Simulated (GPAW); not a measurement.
# Core-hole calculation of the In K edge in InCl (Cmcm), part 2 of 3

What does one-electron theory with a core hole give for the In K edge of InCl (Cmcm)?

GPAW 26.7.0; X-ray absorption from dipole matrix elements to empty bands, plane-wave PAW LDA.

So far. Step 2 (Ground state of the crystal): The mesh shows a gap of 1.09 eV, so the hole is first treated in a charged cell, without the excited electron. Step 3 (Spectrum without a core hole, In atom 1): Main maxima below 29 eV (height): 3.6 eV (1.33) and 16.8 eV (0.91). A K edge sees empty p states on the absorber.

### Step 5. Spectrum with FCH, In atom 1

The holes are 7.9 Å apart. In GPAW the data set carries the hole's charge, so charge=0 means a charged cell and charge=-1 a neutral one. The excited electron is left out and a uniform background balances the charge. After the field has converged, empty bands are computed with the density fixed and the dipole matrix elements are summed.

File xas.py:

```python
import numpy as np
from ase import Atoms
from ase.parallel import parprint, paropen
from gpaw import GPAW, PW, FermiDirac, Mixer, MixerDif, setup_paths
from gpaw.test import gen
setup_paths.insert(0, '.')
gen('In', name='fch1s', xcname='LDA', corehole=(1, 0, 1), write_xml=True)
from gpaw.mpi import world
world.barrier()

atoms = Atoms('In8Cl8',
    cell=[[2.16343599, -6.10763665, 4.43369647],
     [2.16343599, 6.10763665, 4.43369647],
     [-8.65374395, 0, 0]],
    scaled_positions=[[0.23469874, 0.01530126, 0.8125],
     [0.73469874, 0.51530126, 0.0625],
     [0.23469874, 0.01530126, 0.3125],
     [0.73469874, 0.51530126, 0.5625],
     [0.26530126, 0.48469874, 0.9375],
     [0.76530126, 0.98469874, 0.1875],
     [0.26530126, 0.48469874, 0.4375],
     [0.76530126, 0.98469874, 0.6875],
     [0.0345731, 0.7154269, 0.9375],
     [0.5345731, 0.2154269, 0.1875],
     [0.0345731, 0.7154269, 0.4375],
     [0.5345731, 0.2154269, 0.6875],
     [0.4654269, 0.7845731, 0.8125],
     [0.9654269, 0.2845731, 0.0625],
     [0.4654269, 0.7845731, 0.3125],
     [0.9654269, 0.2845731, 0.5625]],
    pbc=True)
atoms.calc = calc = GPAW(legacy_gpaw=True, mode=PW(430), xc='LDA', setups={0: 'fch1s'},
    kpts={'size': (2, 2, 2), 'gamma': True}, occupations=FermiDirac(0.02),
    charge=0, mixer=Mixer(0.1, 5, 50), maxiter=150,
    convergence={'density': 0.0001}, txt='scf.txt')
energy = atoms.get_potential_energy() + calc.get_reference_energy()
ef = calc.get_fermi_level()
out = dict(energy=energy, fermi=ef, forces=atoms.get_forces().tolist())
parprint(f'all-electron energy {energy:.4f} eV, Fermi level {ef:.4f} eV')
ev = np.array([[calc.get_eigenvalues(k, s) for k in range(len(calc.get_ibz_k_points()))] for s in range(calc.get_number_of_spins())])
out['homo'], out['lumo'], out['counts'] = ev[ev < ef].max(), ev[ev > ef].min(), sorted(set((ev < ef).sum((0, 2)).tolist()))
out['filled'] = (ev[:, 0] < ef).sum(1).tolist()

from ase.units import Ha
from gpaw.xas import dipole_matrix_elements
nb = int(calc.get_number_of_electrons() / 2) + 281
top, nb = nb, nb + 8 + nb // 12
nscf = calc.fixed_density(kpts={'size': (2, 2, 2), 'gamma': True}, nbands=nb,
    convergence={'bands': top, 'eigenstates': 1e-5}, maxiter=60, txt='nscf.txt')
cell = atoms.cell.array
ops = [cell.T @ U.T @ np.linalg.inv(cell.T) for U in nscf.wfs.kd.symmetry.op_scc]
filled = [80]  # bands filled in the ground state, by spin
E = np.arange(-6, 34, 0.1)
fwhm = np.interp(E, [4, 25], [7.91, 7.91])
Y, X, zero, highest = 0, 0, 1e9, 1e9
for spin in range(nscf.get_number_of_spins()):
    wfs = nscf.wfs
    A = dipole_matrix_elements(wfs.setups[0])
    eps = np.zeros((wfs.kd.nibzkpts, nb))
    d = np.zeros((3, A.shape[1], wfs.kd.nibzkpts, nb), complex)
    for kpt in wfs.kpt_u:
        if kpt.s == spin and 0 in kpt.P_ani:
            eps[kpt.k] = kpt.eps_n * Ha
            d[:, :, kpt.k] = (kpt.weight * wfs.nspins / 2) ** 0.5 * np.inner(A, kpt.P_ani[0])
    world.sum(eps)
    world.sum(d)
    T = np.einsum('amkn,bmkn->abkn', d, d.conj()).real
    T = sum(np.einsum('ai,ijkn,bj->abkn', R, T, R) for R in ops) / len(ops)
    empty = np.ones_like(eps, bool) & (np.arange(nb) >= filled[spin])
    zero, highest = min(zero, eps[empty].min()), min(highest, eps[:, top - 1].min())
    lines = [(eps, T, empty)] if spin == 0 else lines + [(eps, T, empty)]
for eps, T, empty in lines:
    f = np.einsum('aakn->akn', T).reshape(3, -1)
    x = eps.ravel() - zero
    w = np.interp(x, E, fwhm) / 2.35482
    g = np.exp(-0.5 * ((E[:, None] - x) / w) ** 2) / (w * (2 * np.pi) ** 0.5)
    Y = Y + (f * empty.ravel()) @ g.T
    X = X + (f * ~empty.ravel()) @ g.T
out.update(E=E.round(2).tolist(), xas=Y.tolist(), xes=X.tolist(), zero=zero, valid=highest - zero, nk=len(eps), nb=nb)
for i in range(0, len(E), 10):
    parprint(f'{E[i]:7.2f}', *(f'{v:10.3e}' for v in Y[:, i]))
import json
with paropen('out.json', 'w') as f:
    json.dump(out, f)
```

The run is started by

```bash
> OMP_NUM_THREADS=1 mpirun -n 4 gpaw python xas.py
```

Numbers of over 12 decimals in the logs are rounded to 6 here.

The log of the run:

```text
Input parameters:
  convergence: {density: 0.0001}
  kpts: {gamma: True,
         size: (2, 2, 2)}
  maxiter: 150
  mixer: {backend: pulay,
          beta: 0.1,
          method: separate,
          nmaxold: 5,
          weight: 50}
  mode: {ecut: 430.0,
         name: pw}
  occupations: {fixmagmom: False,
                name: fermi-dirac,
                width: 0.02}
  setups: {0: fch1s}

Initialize ...

[... PAW data sets ...]

Reference energy: -1350825.973975  # eV

Spin-paired calculation

[... convergence settings ...]
Symmetries present (total): 1
  [... symmetry matrices ...]

8 k-points: 2 x 2 x 2 Monkhorst-Pack grid + [1/4,1/4,1/4]
8 k-points in the irreducible part of the Brillouin zone
       k-points in crystal coordinates                weights
   0:     0.00000000    0.00000000    0.00000000          1/8
   1:     0.00000000    0.00000000    0.50000000          1/8
   2:     0.00000000    0.50000000    0.00000000          1/8
   3:     0.00000000    0.50000000    0.50000000          1/8
   4:     0.50000000    0.00000000    0.00000000          1/8
   5:     0.50000000    0.00000000    0.50000000          1/8
   6:     0.50000000    0.50000000    0.00000000          1/8
   7:     0.50000000    0.50000000    0.50000000          1/8

Wave functions: Plane wave expansion
  Cutoff energy: 430.000 eV
  Number of coefficients (min, max): 9474, 9546
  Pulay-stress correction: 0.000000 eV/Ang^3 (de/decut=0.000000)
  Using FFTW library
  Wavefunction extrapolation:
    Improved wavefunction reuse through dual PAW basis

Occupation numbers: Fermi-Dirac:
  width: 0.0200  # eV

Eigensolver
   Davidson(niter=2)

Densities:
  Coarse grid: 40*40*42 grid
  Fine grid: 80*80*84 grid
  Total Charge: 1.000000

Density mixing:
  Method: separate
  Backend: pulay
  Linear mixing parameter: 0.1
  old densities: 5
  Width of damping distribution: 1.1
  Damping of long wavelength oscillations: 50

[... Hamiltonian set-up ...]
Number of atoms: 16
Number of atomic orbitals: 104
Number of bands in calculation: 100
Number of valence electrons: 160
Bands to converge: occupied

... initialized

Initializing position-dependent things.

Density initialized from atomic densities
Creating initial wave functions:
  100 bands from LCAO basis set

                     In         In

                Cl         Cl
             Cl        Cl
                    In        In
           In        In
                  Cl        Cl
              Cl         Cl

         In         In

Atomic positions and initial magnetic moments

Positions:
   0 In    -6.490308   -1.340000    1.108424    ( 0.0000,  0.0000,  0.0000)
   1 In     2.163436   -1.340000    5.542121    ( 0.0000,  0.0000,  0.0000)
   2 In    -2.163436   -1.340000    1.108424    ( 0.0000,  0.0000,  0.0000)
   3 In    -2.163436   -1.340000    5.542121    ( 0.0000,  0.0000,  0.0000)
   4 In    -6.490308    1.340000    3.325272    ( 0.0000,  0.0000,  0.0000)
   5 In     2.163436    1.340000    7.758969    ( 0.0000,  0.0000,  0.0000)
   6 In    -2.163436    1.340000    3.325272    ( 0.0000,  0.0000,  0.0000)
[...]
13 Cl     2.163436   -4.158408    5.542121    ( 0.0000,  0.0000,  0.0000)
  14 Cl     0.000000    1.949229    5.542121    ( 0.0000,  0.0000,  0.0000)
  15 Cl    -2.163436   -4.158408    5.542121    ( 0.0000,  0.0000,  0.0000)

Unit cell:
           periodic     x           y           z      points  spacing
  1. axis:    yes    2.163436   -6.107637    4.433696    40     0.1794
  2. axis:    yes    2.163436    6.107637    4.433696    40     0.1794
  3. axis:    yes   -8.653744    0.000000    0.000000    42     0.1852

  Lengths:   7.851200   7.851200   8.653744
  Angles:  105.995080 105.995080 102.141769

Effective grid spacing dv^(1/3) = 0.1911

iter:   1   -70.785495
iter:   2   -69.402262   -1.79  -1.32
iter:   3   -67.988486   -1.72  -1.43
iter:   4   -67.856466   -2.29  -1.68
iter:   5   -67.785886   -2.81  -1.81
iter:   6   -67.766894   -3.18  -2.15
iter:   7   -67.757941c  -4.04  -2.50
iter:   8   -67.757991c  -4.69  -2.87
iter:   9   -67.757368c  -4.83  -3.02
iter:  10   -67.757355c  -5.93  -3.25
iter:  11   -67.757340c  -5.84  -3.37
iter:  12   -67.757338c  -6.38  -3.71
iter:  13   -67.757336c  -7.18  -3.88
iter:  14   -67.757336c  -7.58c -4.07c

Converged after 14 iterations.

Dipole moment: (-1.157231, 0.119554, -0.532385) |e|*Ang

Energy contributions relative to reference atoms: (reference = -1350825.973975)

Kinetic:        +77.120746
Potential:      -98.736060
External:        +0.000000
XC:             -48.148223
Entropy (-ST):   -0.000000
Local:           +2.006201
SIC:             +0.000000
--------------------------
Free energy:    -67.757336
Extrapolated:   -67.757336

Showing only first 2 kpts
 Kpt  Band  Eigenvalues  Occupancy
  0    78      2.22267    2.00000
  0    79      2.31041    2.00000
  0    80      4.28262    0.00000
  0    81      4.33068    0.00000

  1    78      2.45209    2.00000
  1    79      2.64117    2.00000
  1    80      4.22381    0.00000
[...]
Fermi level: 3.58648

Gap: 1.120 eV
Transition (v -> c):
  (s=0, k=4, n=79, [0.50, 0.00, 0.00]) -> (s=0, k=4, n=80, [0.50, 0.00, 0.00])
No difference between direct/indirect transitions

Forces in eV/Ang:
  0 In    0.00001   -0.95756   -0.00000
  1 In   -0.04356   -0.17265    0.00196
  2 In    0.00001   -0.13140   -0.00001
  3 In    0.04354   -0.17266   -0.00195
  4 In   -0.09151    0.25640   -0.02469
  5 In   -0.08046    0.05698    0.06588
  6 In    0.08046    0.05698   -0.06588
[...]
13 Cl    0.08614   -0.06313    0.03762
 14 Cl   -0.00000   -0.07185    0.00000
 15 Cl   -0.08614   -0.06313   -0.03762
Scalar-relativistic atomic LDA calculation for In (Indium, Z=49)
Core hole in 1s state (1s occupation: 1.0)
750 radial gridpoints.
|------------------------------------------------|
|------------------------------------------------|
[... the atom generator's iteration count ...]

Energy contributions:
-------------------------
Kinetic:    +5011.498431
XC:          -139.186330
Potential:  -9717.082001
-------------------------
Total:      -4844.769900

state      eigenvalue         ekin         rmax
-----------------------------------------------
1s^1.0 : -1041.429737  1307.814509        0.019
2s^2.0 :  -158.894443   276.621694        0.107
2p^6.0 :  -144.457712   265.266805        0.085
3s^2.0 :   -30.906173    78.936934        0.310
3p^6.0 :   -25.920716    73.967952        0.302
3d^10.0:   -17.751812    67.653522        0.251
4s^2.0 :    -5.129466    21.303129        0.750
4p^6.0 :    -3.583045    18.210022        0.788
4d^10.0:    -1.255654    12.089910        0.885
5s^2.0 :    -0.660150     2.990870        1.992
5p^1.0 :    -0.387573     1.875673        2.413
-----------------------------------------------
(units: Bohr and Hartree)

Generating PAW setup
Kinetic energy of the core from tauc = 5003.343445099466
Cutoffs:
rc(s)=2.240
rc(p)=2.350
rc(d)=2.170
rc(vbar)=2.230
rc(comp)=2.150
rc(nct)=2.350

Kinetic energy of the core states: 4882.741918
Charge: 1.0
Core electrons: 35.0
Valence electrons: 13.0
Pseudo-core charge: 0.399899
Shape function alpha=2.163
Pseudo-electron charge 6.108974
state    eigenvalue         norm
--------------------------------
5s(2) :    -0.660150     1.151852
*s    :     0.339850
5p(1) :    -0.387573     1.028477
*p    :     0.612427
4d(10):    -1.255654     0.237689
*d    :    -0.255654
--------------------------------

Diagonalizing with gridspacing h=0.050

state   all-electron     PAW
-------------------------------
5s:      -0.660150    -0.661222
5p:      -0.387573    -0.389203
4d:      -1.255654    -1.256519
*f:                   -0.025681
-------------------------------
all-electron energy -1350893.7313 eV, Fermi level 3.5865 eV
[...]
31.00  1.705e-08  1.392e-08  1.657e-08
  32.00  1.665e-08  1.481e-08  1.652e-08
  33.00  1.619e-08  1.568e-08  1.635e-08
```

Elapsed: 7.2 min, on 4 MPI ranks of Arm Neoverse V1, shared host; peak memory 0.74 GiB.

The In K spectrum, In atom 1, full core hole (charged cell) (energy from the lowest empty level; intensity scaled to a mean of 1 over the first 20 eV; polarised curves are means over the symmetry-equivalent atoms):

```csv
E (eV),isotropic,ε ∥ x,ε ∥ y,ε ∥ z
-2.0,1.05,1.16,0.93,1.06
-0.5,1.39,1.50,1.27,1.40
1.0,1.56,1.62,1.49,1.57
2.5,1.50,1.49,1.52,1.51
4.0,1.30,1.22,1.39,1.28
5.5,1.05,0.95,1.17,1.02
7.0,0.86,0.79,0.96,0.82
8.5,0.77,0.76,0.81,0.74
10.0,0.76,0.81,0.74,0.74
11.5,0.80,0.87,0.72,0.80
13.0,0.85,0.92,0.76,0.87
14.5,0.88,0.92,0.81,0.91
16.0,0.89,0.89,0.88,0.91
17.5,0.88,0.84,0.93,0.88
19.0,0.87,0.80,0.96,0.86
20.5,0.86,0.79,0.95,0.85
22.0,0.86,0.81,0.92,0.86
23.5,0.86,0.85,0.86,0.87
25.0,0.85,0.90,0.79,0.88
26.5,0.84,0.92,0.72,0.87
28.0,0.82,0.93,0.68,0.87
29.5,0.81,0.91,0.67,0.86
31.0,0.82,0.88,0.72,0.86
```

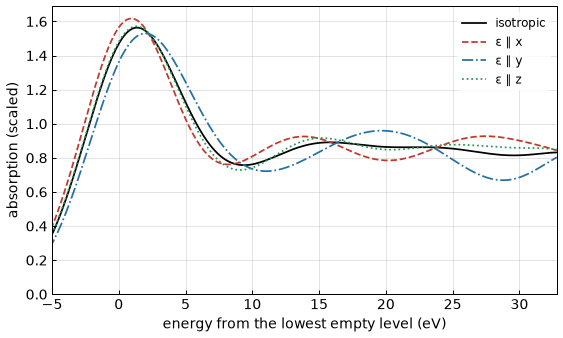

The In K edge, In atom 1, full core hole (charged cell): main maxima at 1.4 and 15.8 eV.

Main maxima below 29 eV (height): 1.4 eV (1.56) and 15.8 eV (0.89). 

### Step 6. Spectrum with XCH, In atom 1

The holes are 7.9 Å apart. In GPAW the data set carries the hole's charge, so charge=0 means a charged cell and charge=-1 a neutral one. The excited electron is kept in the cell, where it fills the lowest empty states and screens the hole. After the field has converged, empty bands are computed with the density fixed and the dipole matrix elements are summed.

Changed against the first core-hole run: core hole to XCH, with the smearing that suits a partly filled band.

Changes to xas.py since step 5:

```diff
@@ -32,4 +32,4 @@
 atoms.calc = calc = GPAW(legacy_gpaw=True, mode=PW(430), xc='LDA', setups={0: 'fch1s'},
-    kpts={'size': (2, 2, 2), 'gamma': True}, occupations=FermiDirac(0.02),
-    charge=0, mixer=Mixer(0.1, 5, 50), maxiter=150,
+    kpts={'size': (2, 2, 2), 'gamma': True}, occupations=FermiDirac(0.04),
+    charge=-1, mixer=Mixer(0.1, 5, 50), maxiter=150,
     convergence={'density': 0.0001}, txt='scf.txt')
```

The log of the run:

```text
Input parameters:
  charge: -1
  convergence: {density: 0.0001}
  kpts: {gamma: True,
         size: (2, 2, 2)}
  maxiter: 150
  mixer: {backend: pulay,
          beta: 0.1,
          method: separate,
          nmaxold: 5,
          weight: 50}
  mode: {ecut: 430.0,
         name: pw}
  occupations: {fixmagmom: False,
                name: fermi-dirac,
                width: 0.04}
  setups: {0: fch1s}

Initialize ...

[...]
*d    :    -0.255654
--------------------------------

Diagonalizing with gridspacing h=0.050

state   all-electron     PAW
-------------------------------
5s:      -0.660150    -0.661222
5p:      -0.387573    -0.389203
4d:      -1.255654    -1.256519
*f:                   -0.025681
-------------------------------
all-electron energy -1350889.4117 eV, Fermi level 4.4346 eV
[...]
32.00  1.670e-08  1.480e-08  1.651e-08
  33.00  1.624e-08  1.566e-08  1.632e-08
[key lines of the parts left out:]
Converged after 15 iterations.
Dipole moment: (-0.671861, -0.001366, -0.388061) |e|*Ang
Free energy:    -63.463304
Fermi level: 4.43462
```

Wall time 7.3 min (4 MPI ranks); peak memory 0.74 GiB.

```csv
E (eV),first run,this run
-2.0,1.05,0.97
-1.0,1.29,1.21
0.0,1.47,1.40
1.0,1.56,1.51
2.0,1.55,1.52
3.0,1.45,1.44
4.0,1.30,1.31
5.0,1.13,1.15
6.0,0.97,1.00
7.0,0.86,0.89
8.0,0.79,0.81
9.0,0.76,0.77
10.0,0.76,0.77
11.0,0.79,0.79
12.0,0.82,0.82
13.0,0.85,0.85
14.0,0.87,0.87
15.0,0.89,0.88
16.0,0.89,0.88
17.0,0.89,0.88
18.0,0.88,0.87
19.0,0.87,0.87
20.0,0.86,0.86
21.0,0.86,0.86
22.0,0.86,0.86
23.0,0.86,0.86
24.0,0.86,0.86
25.0,0.85,0.85
26.0,0.84,0.84
27.0,0.83,0.83
28.0,0.82,0.82
29.0,0.82,0.81
30.0,0.82,0.81
31.0,0.82,0.82
32.0,0.83,0.82
```

Against the first run the r.m.s. difference is 2 %. The highest intensity below 24 eV goes from 1.4 eV (1.56) to 1.6 eV (1.53).

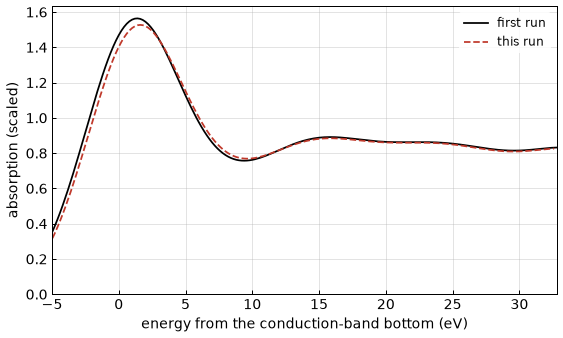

The effect of the change (core hole to XCH).

The photon energy of the zero moves by +0.11 eV.

(Continued in part 3 of 3.)

[Banner, clock and machine lines of the logs are left out without a mark of their own.]

[Logs are printed without paths, hosts, clocks, repeated set-up lines and the standing remarks that a program may print on its own settings, such as how far it seeks lower states.]

[Hosts, paths, dates, database ids (printed as entryN), source tags and the programs' standing remarks are cut or masked in the printed files.]

[Lists of maxima count a maximum above −3 eV only where it reaches 4 % of the highest in the window and stands out from its surroundings by 2 % of it (1.5 % where it reaches 55 %); shoulders and weaker maxima are passed over, and of the rest the first, up to two pre-edge ones and the few strongest are named.]
